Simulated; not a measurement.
# The band structure of MgI₂

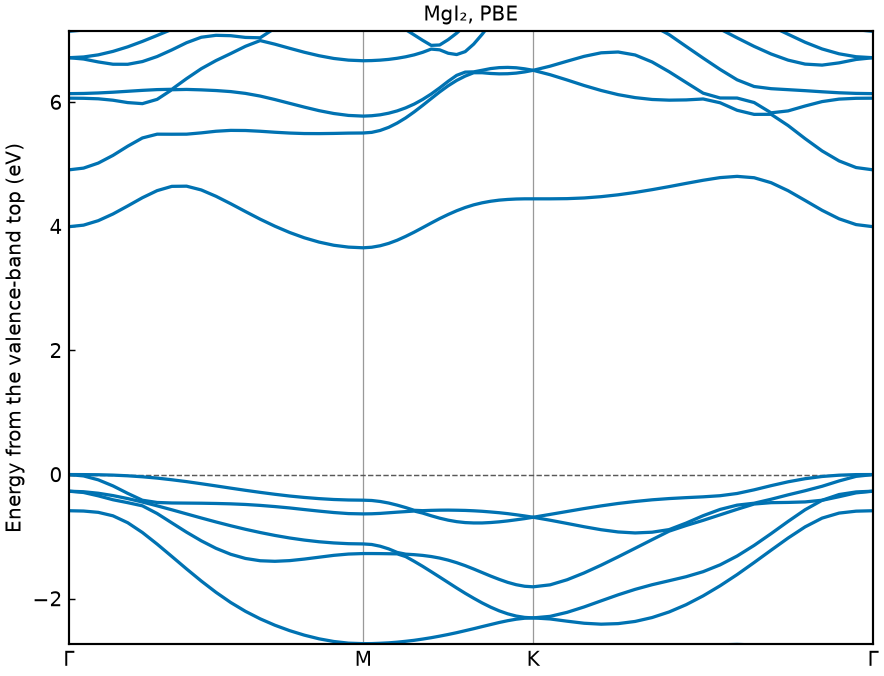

A single layer of MgI₂ with a hexagonal cell, 3.4 Å from its lowest to its highest nuclei, a = 4.201 Å in the plane. The plot shows bands taken from a PBE calculation by the program (a plane-wave cutoff of 420 eV and 7 × 7 × 1 k-points). Zero is the top of the valence band.

Along this path the valence-band top lies at Γ and the conduction-band bottom at M. That makes an indirect gap of 3.65 eV. Vertical transitions start at 3.99 eV, at Γ. PBE as a rule gives too small a gap, so the measured one is probably larger. Spin–orbit coupling is left out.

The run (SCF and bands, PBE, MgI2, 3 atoms, k-mesh 7×7×1, cutoff 420 eV) took 1.5 s on 4 threads of AMD EPYC 9R45 (Zen 5), shared host.
